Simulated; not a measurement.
# NH− (doublet): correlated methods under varied settings at distance N1–H2 = 1.958 Å

Aim: run NH− (doublet) at one geometry under a spread of methods and options, and see what each costs and gives.

Method: the settings change from run to run; program: unnamed code, Gaussian basis.

24 further runs of the same task are left out: 18 that didn't finish, 6 set aside as unsound or not needed.

### 1 The system

The geometry derives from a PBE0/def2-TZVPD stationary point (not a proven minimum). One bond is set to the value named and the two fragments are kept rigid.

2 atoms, charge -1, spin multiplicity 2.

Atoms are counted from 1 here; the program's logs count them from 0.

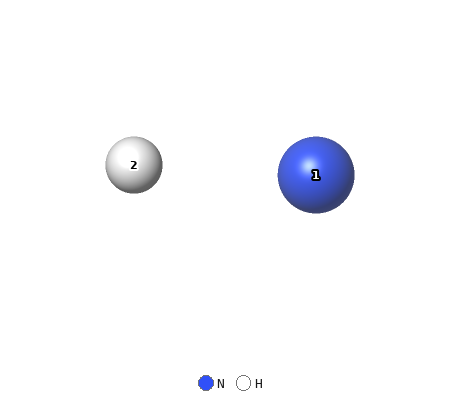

The structure; nitrogen blue, hydrogen white; atoms are numbered from 1 in the order of the file.

### 2 BCCD on UHF/x2c-TZVPPall

Input file in.yaml:

```yaml
crystal:
  periodic: [false, false, false]
  atoms:
    - {symbol: N, position_ang: [0.000000, 0.000000, 0.000000]}
    - {symbol: H, position_ang: [0.000000, 0.000000, 1.958000]}
basis:
  gaussian: {orbitals: x2c-TZVPPall}
total_charge: -1
magnetization: {spin_polarized: true, initial_magnetization: 1}
correlation: {method: bccd, electrons: outside_noble_gas, diis_vectors: 12}
scf: {omitted_lower_state_checks: [cluster_reference]}
output: {forces: true}
```

Run with:

```sh
$ dft run in.yaml --threads 1 --pin off --events-out ev --progress --plain --max-ram 2393MiB
```

Log:

```text
Functional definition: HF
  name "HF"
  cite "Fock, Z. Phys. 61, 126 (1930) doi:10.1007/BF01340294"
  parent pbe
  exchange = exact_x
  correlation = 0
these checks for a lower state are left out or cut short: cluster_reference
263 factors; integrals over basis functions are off by at most 1.3e-3 eV
mean field evaluation 1: about -1489.2898 eV, gradient 2.1e1 eV
mean field evaluation 2: about -1489.2998 eV, gradient 2.1e1 eV
mean field evaluation 4: about -1492.1162 eV, gradient 2.5e0 eV
mean field evaluation 8: about -1492.0700 eV, gradient 1.6e0 eV
mean field evaluation 16: about -1492.8644 eV, gradient 3.8e-5 eV
mean field evaluation 32: about -1484.6476 eV, gradient 2.9e1 eV
mean field evaluation 64: about -1492.8554 eV, gradient 1.1e0 eV
mean field evaluation 96: about -1492.4035 eV, gradient 4.9e-2 eV
mean field evaluation 128: about -1491.7437 eV, gradient 6.0e0 eV
mean field evaluation 160: about -1492.8078 eV, gradient 2.4e-1 eV
mean field evaluation 192: about -1492.6986 eV, gradient 1.0e0 eV
mean field evaluation 224: about -1492.0658 eV, gradient 4.2e-1 eV
mean field evaluation 256: about -1492.4788 eV, gradient 1.4e0 eV
mean field -1492.86442844 eV, -54.8617558454 hartree, gradient 1.9e-6 eV, S^2 1.506770; 19 other end points of the search recorded, 0 dependent functions left out
1 core orbitals not correlated: weight in the atoms' cores, before any rotation towards them, 1.000 or more for the frozen orbitals, at most 0.000 for the correlated occupied ones
reference -1492.86442844 eV, -54.8617558454 hartree; 4, 3 occupied and 40, 41 virtual orbitals, 263 factors
second order -4.14370186 eV of doubles, -0.00000000 eV of singles
cycle   1  -4.52722622 eV  change   -3.8e-1 eV  update   5.9e-2
cycle   2  -4.73341595 eV  change   -2.1e-1 eV  update   3.7e-2
cycle   3  -4.80219740 eV  change   -6.9e-2 eV  update   3.2e-2
cycle   4  -4.95863969 eV  change   -1.6e-1 eV  update   2.7e-2
cycle   5  -4.95815494 eV  change    4.8e-4 eV  update   2.2e-2
cycle   6  -5.09045078 eV  change   -1.3e-1 eV  update   1.6e-2
cycle   7  -5.02712040 eV  change    6.3e-2 eV  update   1.7e-2
cycle   8  -5.03604095 eV  change   -8.9e-3 eV  update   1.1e-2
cycle   9  -4.97919328 eV  change    5.7e-2 eV  update   9.0e-3
cycle  10  -4.96111073 eV  change    1.8e-2 eV  update   3.5e-3
cycle  11  -4.94238538 eV  change    1.9e-2 eV  update   1.5e-3
cycle  12  -4.94925094 eV  change   -6.9e-3 eV  update   8.1e-4
cycle  13  -4.94587046 eV  change    3.4e-3 eV  update   2.3e-4
cycle  14  -4.94829088 eV  change   -2.4e-3 eV  update   2.1e-4
cycle  15  -4.94830456 eV  change   -1.4e-5 eV  update   5.4e-5
cycle  16  -4.94795626 eV  change    3.5e-4 eV  update   4.4e-5
cycle  17  -4.94799398 eV  change   -3.8e-5 eV  update   1.6e-5
cycle  18  -4.94790699 eV  change    8.7e-5 eV  update   1.6e-5
cycle  19  -4.94782264 eV  change    8.4e-5 eV  update   8.5e-6
cycle  20  -4.94783825 eV  change   -1.6e-5 eV  update   2.6e-6
cycle  21  -4.94783290 eV  change    5.3e-6 eV  update   1.1e-6
cycle  22  -4.94783120 eV  change    1.7e-6 eV  update   4.1e-7
cycle  23  -4.94783157 eV  change   -3.7e-7 eV  update   1.7e-7
cycle  24  -4.94783147 eV  change    9.8e-8 eV  update   6.2e-8
WARN: the results are in doubt because among natural orbitals full CI differs from the method by -0.091 eV
the calculation of the forces begins
Total energy: -1497.81225991 eV, -55.0435852982 hartree
Relativity: scalar
Atom 0 at     0.000000     0.000000     0.000000 Å, force    -0.000000     0.000000     2.247886 eV/Å
Atom 1 at     0.000000     0.000000     1.958000 Å, force     0.000000     0.000000    -2.247886 eV/Å
Dipole moment:     0.000000     0.000000    -0.244423 e Å
In doubt: among natural orbitals full CI differs from the method by -0.091 eV
Checks for a lower state left out: cluster_reference
```

Run time: 3.4 s. Hardware: 1 thread of Arm Neoverse V1, shared host.

From the report: ⟨S²⟩ of the determinant 1.507 (pure doublet: 0.75); correlation -4.9478 eV; largest double amplitude 0.19. The determinant is far from a pure spin state, so its energy mixes those of several spin states (harmless only where they are near-degenerate, as at dissociation). Mind the lines of doubt at the end of the log.

### 3 CASSCF(1,2)/def2-SVPD

Input file in.yaml:

```yaml
crystal:
  periodic: [false, false, false]
  atoms:
    - {symbol: N, position_ang: [0.000000, 0.000000, 0.000000]}
    - {symbol: H, position_ang: [0.000000, 0.000000, 1.958000]}
basis:
  gaussian: {orbitals: def2-SVPD}
total_charge: -1
magnetization: {spin_polarized: false, initial_magnetization: 1}
correlation: {active_space: {window: {electrons: 1, orbitals: 2}}}
scf: {lower_state_search: off}
```

The command is unchanged.

Log:

```text
Functional definition: HF
  name "HF"
  cite "Fock, Z. Phys. 61, 126 (1930) doi:10.1007/BF01340294"
  parent pbe
  exchange = exact_x
  correlation = 0
these checks for a lower state are left out or cut short: stability, starts, cluster_reference, orbital_swaps, neighbouring_geometries, increment
273 factors; integrals over basis functions are off by at most 3.9e-4 eV
mean field evaluation 1: about -1486.1740 eV, gradient 2.7e1 eV
mean field evaluation 2: about -1486.1823 eV, gradient 2.7e1 eV
mean field evaluation 4: about -1488.9646 eV, gradient 2.3e0 eV
mean field evaluation 8: about -1489.0207 eV, gradient 4.5e-4 eV
mean field -1489.02073122 eV, -54.7205025779 hartree, gradient 2.5e-6 eV, S^2 0.750000; 0 other end points of the search recorded, 0 dependent functions left out
reference -1489.02073122 eV, -54.7205025779 hartree; 5, 4 occupied and 23, 24 virtual orbitals, 273 factors
state -1489.02073122 eV, -54.7205025779 hartree
Total energy: -1489.02073122 eV, -54.7205025779 hartree
Checks for a lower state left out: stability, starts, cluster_reference, orbital_swaps, neighbouring_geometries, increment
```

Run time: 0.09 s. Hardware: 1 thread of Arm Neoverse V1, shared host.

From the report: 2 determinants; active occupations 1.00, 0.00. With so small a space the active step adds no correlation: the energy is the mean field's.

### 4 BCCD(T) on UHF/cc-pVDZ

Input file in.yaml:

```yaml
crystal:
  periodic: [false, false, false]
  atoms:
    - {symbol: N, position_ang: [0.000000, 0.000000, 0.000000]}
    - {symbol: H, position_ang: [0.000000, 0.000000, 1.958000]}
basis:
  gaussian: {orbitals: cc-pVDZ}
total_charge: -1
magnetization: {spin_polarized: true, initial_magnetization: 1}
correlation: {method: bccd_t, electrons: all, diis_vectors: 4}
```

Same command.

Log:

```text
Functional definition: HF
  name "HF"
  cite "Fock, Z. Phys. 61, 126 (1930) doi:10.1007/BF01340294"
  parent pbe
  exchange = exact_x
  correlation = 0
181 factors; integrals over basis functions are off by at most 1.7e-3 eV
mean field evaluation 1: about -1488.6821 eV, gradient 1.8e1 eV
mean field evaluation 2: about -1488.6840 eV, gradient 1.8e1 eV
mean field evaluation 4: about -1490.5080 eV, gradient 1.8e0 eV
mean field evaluation 8: about -1490.4008 eV, gradient 2.4e0 eV
mean field evaluation 16: about -1490.9634 eV, gradient 8.3e-7 eV
mean field evaluation 32: about -1490.6345 eV, gradient 6.0e0 eV
mean field evaluation 64: about -1490.4312 eV, gradient 2.5e-6 eV
mean field evaluation 96: about -1490.5646 eV, gradient 3.3e0 eV
mean field evaluation 128: about -1490.9634 eV, gradient 1.2e-4 eV
mean field evaluation 160: about -1490.9770 eV, gradient 2.2e0 eV
mean field evaluation 192: about -1489.0832 eV, gradient 7.5e-1 eV
mean field evaluation 224: about -1490.4112 eV, gradient 9.3e-1 eV
mean field evaluation 256: about -1490.4357 eV, gradient 3.1e0 eV
mean field evaluation 288: about -1490.6326 eV, gradient 2.5e0 eV
mean field evaluation 320: about -1490.7116 eV, gradient 6.8e-2 eV
mean field evaluation 352: about -1490.8821 eV, gradient 2.2e-1 eV
mean field evaluation 384: about -1490.8838 eV, gradient 2.1e-1 eV
mean field evaluation 416: about -1485.9675 eV, gradient 1.0e1 eV
mean field evaluation 448: about -1485.5967 eV, gradient 1.4e1 eV
mean field evaluation 480: about -1490.3663 eV, gradient 2.6e0 eV
mean field evaluation 512: about -1488.6343 eV, gradient 7.9e-1 eV
mean field evaluation 544: about -1489.1925 eV, gradient 1.1e0 eV
mean field evaluation 576: about -1488.1150 eV, gradient 3.2e0 eV
mean field evaluation 608: about -1490.9541 eV, gradient 3.2e-1 eV
mean field evaluation 640: about -1489.0892 eV, gradient 8.9e-2 eV
mean field evaluation 672: about -1488.6701 eV, gradient 1.8e-1 eV
mean field evaluation 704: about -1490.0149 eV, gradient 3.0e0 eV
mean field evaluation 736: about -1489.7381 eV, gradient 4.5e0 eV
mean field evaluation 768: about -1490.5131 eV, gradient 1.4e-3 eV
mean field evaluation 800: about -1490.9606 eV, gradient 5.4e-2 eV
mean field evaluation 832: about -1488.6417 eV, gradient 7.1e-1 eV
mean field evaluation 864: about -1490.4498 eV, gradient 9.0e-1 eV
mean field evaluation 896: about -1488.6722 eV, gradient 3.6e-3 eV
mean field evaluation 928: about -1486.4070 eV, gradient 5.4e0 eV
mean field evaluation 960: about -1486.6348 eV, gradient 3.2e-4 eV
mean field evaluation 992: about -1487.6570 eV, gradient 2.2e-1 eV
mean field evaluation 1024: about -1490.7119 eV, gradient 7.6e-3 eV
mean field evaluation 1056: about -1490.4315 eV, gradient 3.9e-2 eV
mean field evaluation 1088: about -1488.6717 eV, gradient 1.1e-1 eV
mean field evaluation 1120: about -1486.9758 eV, gradient 7.7e0 eV
mean field evaluation 1152: about -1487.6577 eV, gradient 3.1e-2 eV
mean field evaluation 1184: about -1490.9631 eV, gradient 8.9e-2 eV
mean field evaluation 1216: about -1490.9634 eV, gradient 4.2e-4 eV
mean field evaluation 1248: about -1490.4375 eV, gradient 3.8e-1 eV
mean field evaluation 1280: about -1490.9607 eV, gradient 2.5e-4 eV
mean field evaluation 1312: about -1490.5074 eV, gradient 1.8e-1 eV
mean field evaluation 1344: about -1488.6721 eV, gradient 6.8e-2 eV
mean field evaluation 1376: about -1488.6714 eV, gradient 1.0e-1 eV
mean field evaluation 1408: about -1486.6348 eV, gradient 5.2e-2 eV
mean field evaluation 1440: about -1490.9634 eV, gradient 6.0e-4 eV
mean field evaluation 1472: about -1490.9094 eV, gradient 8.5e-1 eV
mean field evaluation 1504: about -1490.5131 eV, gradient 5.3e-4 eV
mean field -1491.05040040 eV, -54.7950915444 hartree, gradient 1.9e-6 eV, S^2 1.585032; 24 other end points of the search recorded, 0 dependent functions left out
determinant -1491.05040040 eV, -54.7950915444 hartree, with singles and doubles -1494.88569951 eV, -54.9360361872 hartree
determinant -1490.96340705 eV, -54.7918945976 hartree, with singles and doubles -1494.87270398 eV, -54.9355586103 hartree
determinant -1490.96065766 eV, -54.7917935594 hartree, with singles and doubles -1494.65207041 eV, -54.9274504761 hartree
determinant -1490.71188102 eV, -54.7826511866 hartree, with singles and doubles -1494.48025219 eV, -54.9211362730 hartree
determinant -1490.51313725 eV, -54.7753474877 hartree, with singles and doubles -1494.78713469 eV, -54.9324139966 hartree
determinant -1490.43123435 eV, -54.7723376118 hartree, with singles and doubles -1494.88811749 eV, -54.9361250461 hartree
determinant -1489.08796751 eV, -54.7229734659 hartree, with singles and doubles -1492.51550997 eV, -54.8489333281 hartree
determinant -1488.67217619 eV, -54.7076934168 hartree, with singles and doubles -1492.80900163 eV, -54.8597189476 hartree
determinant -1487.65774600 eV, -54.6704137948 hartree, with singles and doubles -1491.65152854 eV, -54.8171825962 hartree
determinant -1491.05040040 eV, -54.7950915444 hartree, with singles and doubles -1494.95030690 eV, -54.9384104649 hartree
determinant -1490.96340705 eV, -54.7918945976 hartree, with singles and doubles -1494.92667349 eV, -54.9375419532 hartree
determinant -1490.96065766 eV, -54.7917935594 hartree, with singles and doubles -1494.70673806 eV, -54.9294594749 hartree
determinant -1490.71188102 eV, -54.7826511866 hartree, with singles and doubles -1494.58899867 eV, -54.9251326322 hartree
determinant -1490.51313725 eV, -54.7753474877 hartree, with singles and doubles -1494.84653004 eV, -54.9345967357 hartree
determinant -1490.43123435 eV, -54.7723376118 hartree, with singles and doubles -1494.89492288 eV, -54.9363751397 hartree
reference -1491.05040040 eV, -54.7950915444 hartree; 5, 4 occupied and 14, 15 virtual orbitals, 181 factors
second order -3.04738232 eV of doubles, -0.00000000 eV of singles
cycle   1  -3.92112402 eV  change   -2.1e-2 eV  update   4.5e-2
cycle   2  -3.90434757 eV  change    1.7e-2 eV  update   1.4e-2
cycle   3  -3.87976472 eV  change    2.5e-2 eV  update   8.2e-3
cycle   4  -3.87076946 eV  change    9.0e-3 eV  update   6.3e-3
cycle   5  -3.87204287 eV  change   -1.3e-3 eV  update   4.2e-3
cycle   6  -3.87250620 eV  change   -4.6e-4 eV  update   2.6e-3
cycle   7  -3.87369325 eV  change   -1.2e-3 eV  update   2.0e-3
cycle   8  -3.87342472 eV  change    2.7e-4 eV  update   1.3e-3
cycle   9  -3.87382101 eV  change   -4.0e-4 eV  update   8.1e-4
cycle  10  -3.87313269 eV  change    6.9e-4 eV  update   7.0e-4
cycle  11  -3.87368344 eV  change   -5.5e-4 eV  update   6.5e-4
cycle  12  -3.87388078 eV  change   -2.0e-4 eV  update   5.8e-4
cycle  13  -3.87412683 eV  change   -2.5e-4 eV  update   5.5e-4
cycle  14  -3.87425192 eV  change   -1.3e-4 eV  update   5.2e-4
cycle  15  -3.87457823 eV  change   -3.3e-4 eV  update   4.8e-4
cycle  16  -3.87472664 eV  change   -1.5e-4 eV  update   4.2e-4
cycle  17  -3.87497041 eV  change   -2.4e-4 eV  update   3.9e-4
cycle  18  -3.87545819 eV  change   -4.9e-4 eV  update   3.5e-4
cycle  19  -3.87570374 eV  change   -2.5e-4 eV  update   2.9e-4
cycle  20  -3.87604244 eV  change   -3.4e-4 eV  update   2.4e-4
cycle  21  -3.87583637 eV  change    2.1e-4 eV  update   1.9e-4
cycle  22  -3.87612765 eV  change   -2.9e-4 eV  update   1.5e-4
cycle  23  -3.87602858 eV  change    9.9e-5 eV  update   1.3e-4
cycle  24  -3.87605479 eV  change   -2.6e-5 eV  update   8.8e-5
cycle  25  -3.87604984 eV  change    5.0e-6 eV  update   6.3e-5
cycle  26  -3.87606323 eV  change   -1.3e-5 eV  update   4.1e-5
cycle  27  -3.87608140 eV  change   -1.8e-5 eV  update   3.0e-5
cycle  28  -3.87607097 eV  change    1.0e-5 eV  update   2.1e-5
cycle  29  -3.87607229 eV  change   -1.3e-6 eV  update   1.4e-5
cycle  30  -3.87606374 eV  change    8.6e-6 eV  update   1.0e-5
cycle  31  -3.87606252 eV  change    1.2e-6 eV  update   5.8e-6
perturbative correction -0.18464010 eV, -0.0067853984 hartree
WARN: the results are in doubt because among natural orbitals full CI differs from the method by +0.120 eV
Total energy: -1495.11110302 eV, -54.9443196131 hartree
In doubt: among natural orbitals full CI differs from the method by +0.120 eV
```

Run time: 2 s. Hardware: 1 thread of Arm Neoverse V1, shared host.

From the report: ⟨S²⟩ of the determinant 1.585 (pure doublet: 0.75); correlation -4.0607 eV; largest double amplitude 0.12. The determinant is far from a pure spin state, so its energy mixes those of several spin states (harmless only where they are near-degenerate, as at dissociation). Mind the lines of doubt at the end of the log.

(Part 1 of 2 ends here.)
